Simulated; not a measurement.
# SiNF (triplet): wB97M-V, B2PLYP over vertical spin and charge gaps, def2-QZVPP

Aim: run SiNF (triplet) with these functionals over vertical spin and charge gaps, and hold them against the top wave-function level at the same points.

Computed with an electronic-structure code, Gaussian basis. Level: def2-QZVPP, all electrons in the functionals, frozen cores in the correlation of double hybrids and RPA.

Plan: wB97M-V, B2PLYP, at charge 0, triplet; charge 0, singlet; charge 0, quintet; charge 1, doublet; charge 1, quartet.

2 further runs of the same task are left out: 2 set aside as unsound or not needed.

## Step 1: The system

The geometry is a PBE0/def2-TZVP stationary point (not a proven minimum).

3 atoms, charge 0, spin multiplicity 3.

Atoms are counted from 1 here; the program's logs count them from 0.

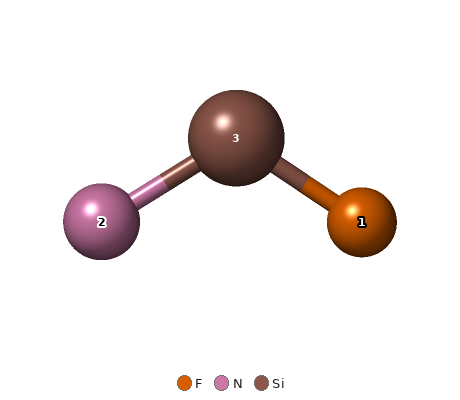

The structure; fluorine orange, nitrogen pink, silicon brown; atoms are numbered from 1 in the order of the file.

No dispersion term is added; wB97M-V holds VV10 nonlocal correlation.

The geometry shown and the zero of energy belong to the point charge 0, triplet. The yardstick, UCCSD(T), and other wave-function levels (R restricted, U unrestricted, valence and pair active spaces) come from earlier runs.

## Step 2: wB97M-V, charge 0, triplet

Input file in.yaml:

```yaml
crystal:
  periodic: [false, false, false]
  atoms:
    - {symbol: F, position_ang: [0.000000, 0.363379, 1.250957]}
    - {symbol: N, position_ang: [0.000000, 0.458595, -1.488424]}
    - {symbol: Si, position_ang: [0.000000, -0.474516, -0.103907]}
basis:
  gaussian: {orbitals: "def2-QZVPP.json"}
magnetization: {spin_polarized: true, initial_magnetization: 2}
hamiltonian: {xc: {name: wB97M-V}}
output: {orbitals: {seedname: orbitals}}
```

On the command line:

```console
$ dft run in.yaml --threads 1 --pin off --events-out ev --progress --plain --max-ram 2393MiB
```

Standard output:

```text
Functional definition: wB97M-V
  name "wB97M-V"
  cite "Mardirossian & Head-Gordon, J. Chem. Phys. 144, 214110 (2016) doi:10.1063/1.4952647"
  cite "Becke, J. Chem. Phys. 107, 8554 (1997) doi:10.1063/1.475007"
  cite "Vydrov & Van Voorhis, J. Chem. Phys. 133, 244103 (2010) doi:10.1063/1.3521275"
  # Of w^i u^j: cxij and so on, Table III.
  parameter omega = 0.3/bohr
  parameter cx = 0.15
  parameter cx01 = 1.007
  parameter cx10 = 0.259
  parameter css00 = 0.443
  parameter css04 = -1.437
  parameter css10 = -4.535
  parameter css20 = -3.390
  parameter css43 = 4.278
  parameter cos00 = 1.000
  parameter cos10 = 1.358
  parameter cos20 = 2.924
  parameter cos21 = -8.812
  parameter cos60 = -1.390
  parameter cos61 = 9.142
  parameter b = 6.0
  parameter c = 0.01
  gx(w, u) = 1 - cx + cx01*u + cx10*w
  gss(w, u) = css00 + css04*u^4 + css10*w + css20*w^2 + css43*w^4*u^3
  gos(w, u) = cos00 + cos10*w + (cos20 + cos21*u)*w^2 + (cos60 + cos61*u)*w^6
  exchange = spin_sum(e_x_unif_sr(omega)*gx(b97_w, b97_u_x)) + cx*exact_x_sr(omega) + exact_x_lr(omega)
  correlation = spin_sum(e_c_pw_mod_same_spin*gss(b97_w, b97_u_same))
      + integral(e_c_pw_mod_opposite_spin*gos(b97_w_opposite, b97_u_opposite)) + vv10(b, c)
711 factors; their error is unknown
132 factors; integrals over basis functions are off by at most 5.7e-5 eV
mean field evaluation 1: about -12078.0453 eV, gradient 3.4e1 eV
mean field evaluation 2: about -12073.1078 eV, gradient 4.7e1 eV
mean field evaluation 4: about -12082.7779 eV, gradient 3.3e0 eV
mean field evaluation 8: about -12082.8314 eV, gradient 1.8e-1 eV
mean field evaluation 16: about -12082.8377 eV, gradient 1.2e-3 eV
mean field evaluation 32: about -12082.8250 eV, gradient 1.3e0 eV
mean field -12082.83772710 eV, -444.0360964294 hartree, gradient 5.8e-6 eV, S^2 2.017481; 2 other end points of the search recorded, 0 dependent functions left out
reference -12082.83776683 eV, -444.0360978896 hartree; 16, 14 occupied and 168, 170 virtual orbitals, 711 factors
Total energy: -12082.83776683 eV, -444.0360978896 hartree
```

Run time: 52 s. Hardware: 1 thread of Arm Neoverse V2, shared host; peak memory 0.58 GiB.

From the report: ⟨S²⟩ of the determinant 2.017 (pure triplet: 2.00).

## Step 3: wB97M-V, charge 0, singlet

Edit in.yaml of step 2 so:

```diff
@@ -8,3 +8,3 @@
   gaussian: {orbitals: "def2-QZVPP.json"}
-magnetization: {spin_polarized: true, initial_magnetization: 2}
+magnetization: {spin_polarized: true, initial_magnetization: 0}
 hamiltonian: {xc: {name: wB97M-V}}
```

The command is unchanged.

Standard output:

```text
Functional definition: wB97M-V
  name "wB97M-V"
  cite "Mardirossian & Head-Gordon, J. Chem. Phys. 144, 214110 (2016) doi:10.1063/1.4952647"
  cite "Becke, J. Chem. Phys. 107, 8554 (1997) doi:10.1063/1.475007"
  cite "Vydrov & Van Voorhis, J. Chem. Phys. 133, 244103 (2010) doi:10.1063/1.3521275"
  # Of w^i u^j: cxij and so on, Table III.
  parameter omega = 0.3/bohr
  parameter cx = 0.15
  parameter cx01 = 1.007
  parameter cx10 = 0.259
  parameter css00 = 0.443
  parameter css04 = -1.437
  parameter css10 = -4.535
  parameter css20 = -3.390
  parameter css43 = 4.278
  parameter cos00 = 1.000
  parameter cos10 = 1.358
  parameter cos20 = 2.924
  parameter cos21 = -8.812
  parameter cos60 = -1.390
  parameter cos61 = 9.142
  parameter b = 6.0
  parameter c = 0.01
  gx(w, u) = 1 - cx + cx01*u + cx10*w
  gss(w, u) = css00 + css04*u^4 + css10*w + css20*w^2 + css43*w^4*u^3
  gos(w, u) = cos00 + cos10*w + (cos20 + cos21*u)*w^2 + (cos60 + cos61*u)*w^6
  exchange = spin_sum(e_x_unif_sr(omega)*gx(b97_w, b97_u_x)) + cx*exact_x_sr(omega) + exact_x_lr(omega)
  correlation = spin_sum(e_c_pw_mod_same_spin*gss(b97_w, b97_u_same))
      + integral(e_c_pw_mod_opposite_spin*gos(b97_w_opposite, b97_u_opposite)) + vv10(b, c)
711 factors; their error is unknown
132 factors; integrals over basis functions are off by at most 5.7e-5 eV
mean field evaluation 1: about -12069.9686 eV, gradient 5.0e1 eV
mean field evaluation 2: about -12012.9799 eV, gradient 1.1e2 eV
mean field evaluation 4: about -12081.6261 eV, gradient 1.2e1 eV
mean field evaluation 8: about -12082.4034 eV, gradient 6.9e-1 eV
mean field evaluation 16: about -12082.4657 eV, gradient 2.2e-3 eV
mean field evaluation 32: about -12082.7882 eV, gradient 1.4e-4 eV
mean field evaluation 64: about -12082.7882 eV, gradient 9.0e-3 eV
mean field evaluation 96: about -12082.1960 eV, gradient 4.4e0 eV
mean field -12082.78820047 eV, -444.0342763592 hartree, gradient 8.0e-6 eV, S^2 0.803771; 9 other end points of the search recorded, 0 dependent functions left out
reference -12082.78824094 eV, -444.0342778465 hartree; 15, 15 occupied and 169, 169 virtual orbitals, 711 factors
Total energy: -12082.78824094 eV, -444.0342778465 hartree
```

It took 2.1 min on 1 thread of Arm Neoverse V2, shared host; peak memory 0.62 GiB.

From the report: ⟨S²⟩ of the determinant 0.804 (pure singlet: 0.00). The determinant is far from a pure spin state, so its energy mixes those of several spin states (harmless only where they are near-degenerate, as at dissociation).

From charge 0, triplet: +1.1 kcal/mol.

## Step 4: wB97M-V, charge 0, quintet

Edit in.yaml of step 3 so:

```diff
@@ -8,3 +8,3 @@
   gaussian: {orbitals: "def2-QZVPP.json"}
-magnetization: {spin_polarized: true, initial_magnetization: 0}
+magnetization: {spin_polarized: true, initial_magnetization: 4}
 hamiltonian: {xc: {name: wB97M-V}}
```

Launched as before.

Standard output:

```text
Functional definition: wB97M-V
  name "wB97M-V"
  cite "Mardirossian & Head-Gordon, J. Chem. Phys. 144, 214110 (2016) doi:10.1063/1.4952647"
  cite "Becke, J. Chem. Phys. 107, 8554 (1997) doi:10.1063/1.475007"
  cite "Vydrov & Van Voorhis, J. Chem. Phys. 133, 244103 (2010) doi:10.1063/1.3521275"
  # Of w^i u^j: cxij and so on, Table III.
  parameter omega = 0.3/bohr
  parameter cx = 0.15
  parameter cx01 = 1.007
  parameter cx10 = 0.259
  parameter css00 = 0.443
  parameter css04 = -1.437
  parameter css10 = -4.535
  parameter css20 = -3.390
  parameter css43 = 4.278
  parameter cos00 = 1.000
  parameter cos10 = 1.358
  parameter cos20 = 2.924
  parameter cos21 = -8.812
  parameter cos60 = -1.390
  parameter cos61 = 9.142
  parameter b = 6.0
  parameter c = 0.01
  gx(w, u) = 1 - cx + cx01*u + cx10*w
  gss(w, u) = css00 + css04*u^4 + css10*w + css20*w^2 + css43*w^4*u^3
  gos(w, u) = cos00 + cos10*w + (cos20 + cos21*u)*w^2 + (cos60 + cos61*u)*w^6
  exchange = spin_sum(e_x_unif_sr(omega)*gx(b97_w, b97_u_x)) + cx*exact_x_sr(omega) + exact_x_lr(omega)
  correlation = spin_sum(e_c_pw_mod_same_spin*gss(b97_w, b97_u_same))
      + integral(e_c_pw_mod_opposite_spin*gos(b97_w_opposite, b97_u_opposite)) + vv10(b, c)
711 factors; their error is unknown
132 factors; integrals over basis functions are off by at most 5.7e-5 eV
mean field evaluation 1: about -12077.9175 eV, gradient 2.1e1 eV
mean field evaluation 2: about -12078.0307 eV, gradient 2.3e1 eV
mean field evaluation 4: about -12079.5444 eV, gradient 1.4e0 eV
mean field evaluation 8: about -12079.5771 eV, gradient 1.2e-1 eV
mean field evaluation 16: about -12079.5777 eV, gradient 4.2e-4 eV
mean field -12079.57773831 eV, -443.9162940511 hartree, gradient 3.5e-5 eV, S^2 6.005802; 0 other end points of the search recorded, 0 dependent functions left out
reference -12079.57777850 eV, -443.9162955281 hartree; 17, 13 occupied and 167, 171 virtual orbitals, 711 factors
Total energy: -12079.57777850 eV, -443.9162955281 hartree
```

It took 19 s on 1 thread of Arm Neoverse V2, shared host; peak memory 0.44 GiB.

From the report: ⟨S²⟩ of the determinant 6.006 (pure quintet: 6.00).

From charge 0, triplet: +75.2 kcal/mol.

## Step 5: wB97M-V, charge 1, doublet

Edit in.yaml of step 4 so:

```diff
@@ -8,3 +8,4 @@
   gaussian: {orbitals: "def2-QZVPP.json"}
-magnetization: {spin_polarized: true, initial_magnetization: 4}
+total_charge: 1
+magnetization: {spin_polarized: true, initial_magnetization: 1}
 hamiltonian: {xc: {name: wB97M-V}}
```

Launched as before.

Standard output:

```text
Functional definition: wB97M-V
  name "wB97M-V"
  cite "Mardirossian & Head-Gordon, J. Chem. Phys. 144, 214110 (2016) doi:10.1063/1.4952647"
  cite "Becke, J. Chem. Phys. 107, 8554 (1997) doi:10.1063/1.475007"
  cite "Vydrov & Van Voorhis, J. Chem. Phys. 133, 244103 (2010) doi:10.1063/1.3521275"
  # Of w^i u^j: cxij and so on, Table III.
  parameter omega = 0.3/bohr
  parameter cx = 0.15
  parameter cx01 = 1.007
  parameter cx10 = 0.259
  parameter css00 = 0.443
  parameter css04 = -1.437
  parameter css10 = -4.535
  parameter css20 = -3.390
  parameter css43 = 4.278
  parameter cos00 = 1.000
  parameter cos10 = 1.358
  parameter cos20 = 2.924
  parameter cos21 = -8.812
  parameter cos60 = -1.390
  parameter cos61 = 9.142
  parameter b = 6.0
  parameter c = 0.01
  gx(w, u) = 1 - cx + cx01*u + cx10*w
  gss(w, u) = css00 + css04*u^4 + css10*w + css20*w^2 + css43*w^4*u^3
  gos(w, u) = cos00 + cos10*w + (cos20 + cos21*u)*w^2 + (cos60 + cos61*u)*w^6
  exchange = spin_sum(e_x_unif_sr(omega)*gx(b97_w, b97_u_x)) + cx*exact_x_sr(omega) + exact_x_lr(omega)
  correlation = spin_sum(e_c_pw_mod_same_spin*gss(b97_w, b97_u_same))
      + integral(e_c_pw_mod_opposite_spin*gos(b97_w_opposite, b97_u_opposite)) + vv10(b, c)
711 factors; their error is unknown
132 factors; integrals over basis functions are off by at most 5.7e-5 eV
mean field evaluation 1: about -12058.9559 eV, gradient 6.1e1 eV
mean field evaluation 2: about -12035.9846 eV, gradient 9.6e1 eV
mean field evaluation 4: about -12071.7714 eV, gradient 9.8e0 eV
mean field evaluation 8: about -12072.2255 eV, gradient 3.4e-1 eV
mean field evaluation 16: about -12072.2728 eV, gradient 8.3e-2 eV
mean field evaluation 32: about -12072.0084 eV, gradient 3.1e0 eV
mean field evaluation 64: about -12072.4784 eV, gradient 1.6e0 eV
mean field evaluation 96: about -12070.3535 eV, gradient 8.7e0 eV
mean field -12072.65061217 eV, -443.6617268608 hartree, gradient 1.2e-5 eV, S^2 1.530442; 8 other end points of the search recorded, 0 dependent functions left out
reference -12072.65064930 eV, -443.6617282252 hartree; 15, 14 occupied and 169, 170 virtual orbitals, 711 factors
Total energy: -12072.65064930 eV, -443.6617282252 hartree
```

Wall time 2.9 min (1 thread of Arm Neoverse V2, shared host); peak memory 0.61 GiB.

From the report: ⟨S²⟩ of the determinant 1.530 (pure doublet: 0.75). The determinant is far from a pure spin state, so its energy mixes those of several spin states (harmless only where they are near-degenerate, as at dissociation).

From charge 0, triplet: +234.9 kcal/mol.

## Step 6: wB97M-V, charge 1, quartet

Edit in.yaml of step 5 so:

```diff
@@ -9,3 +9,3 @@
 total_charge: 1
-magnetization: {spin_polarized: true, initial_magnetization: 1}
+magnetization: {spin_polarized: true, initial_magnetization: 3}
 hamiltonian: {xc: {name: wB97M-V}}
```

The command is unchanged.

Standard output:

```text
Functional definition: wB97M-V
  name "wB97M-V"
  cite "Mardirossian & Head-Gordon, J. Chem. Phys. 144, 214110 (2016) doi:10.1063/1.4952647"
  cite "Becke, J. Chem. Phys. 107, 8554 (1997) doi:10.1063/1.475007"
  cite "Vydrov & Van Voorhis, J. Chem. Phys. 133, 244103 (2010) doi:10.1063/1.3521275"
  # Of w^i u^j: cxij and so on, Table III.
  parameter omega = 0.3/bohr
  parameter cx = 0.15
  parameter cx01 = 1.007
  parameter cx10 = 0.259
  parameter css00 = 0.443
  parameter css04 = -1.437
  parameter css10 = -4.535
  parameter css20 = -3.390
  parameter css43 = 4.278
  parameter cos00 = 1.000
  parameter cos10 = 1.358
  parameter cos20 = 2.924
  parameter cos21 = -8.812
  parameter cos60 = -1.390
  parameter cos61 = 9.142
  parameter b = 6.0
  parameter c = 0.01
  gx(w, u) = 1 - cx + cx01*u + cx10*w
  gss(w, u) = css00 + css04*u^4 + css10*w + css20*w^2 + css43*w^4*u^3
  gos(w, u) = cos00 + cos10*w + (cos20 + cos21*u)*w^2 + (cos60 + cos61*u)*w^6
  exchange = spin_sum(e_x_unif_sr(omega)*gx(b97_w, b97_u_x)) + cx*exact_x_sr(omega) + exact_x_lr(omega)
  correlation = spin_sum(e_c_pw_mod_same_spin*gss(b97_w, b97_u_same))
      + integral(e_c_pw_mod_opposite_spin*gos(b97_w_opposite, b97_u_opposite)) + vv10(b, c)
711 factors; their error is unknown
132 factors; integrals over basis functions are off by at most 5.7e-5 eV
mean field evaluation 1: about -12063.8838 eV, gradient 5.5e1 eV
mean field evaluation 2: about -12049.9255 eV, gradient 8.8e1 eV
mean field evaluation 4: about -12072.6753 eV, gradient 3.7e0 eV
mean field evaluation 8: about -12072.7429 eV, gradient 1.3e-1 eV
mean field evaluation 16: about -12072.7475 eV, gradient 8.3e-4 eV
mean field -12072.74749997 eV, -443.6652874217 hartree, gradient 8.0e-5 eV, S^2 3.757810; 0 other end points of the search recorded, 0 dependent functions left out
reference -12072.74753647 eV, -443.6652887632 hartree; 16, 13 occupied and 168, 171 virtual orbitals, 711 factors
Total energy: -12072.74753647 eV, -443.6652887632 hartree
```

Wall time 19 s (1 thread of Arm Neoverse V2, shared host); peak memory 0.44 GiB.

From the report: ⟨S²⟩ of the determinant 3.758 (pure quartet: 3.75).

From charge 0, triplet: +232.7 kcal/mol.

(Part 1 of 2 ends here.)
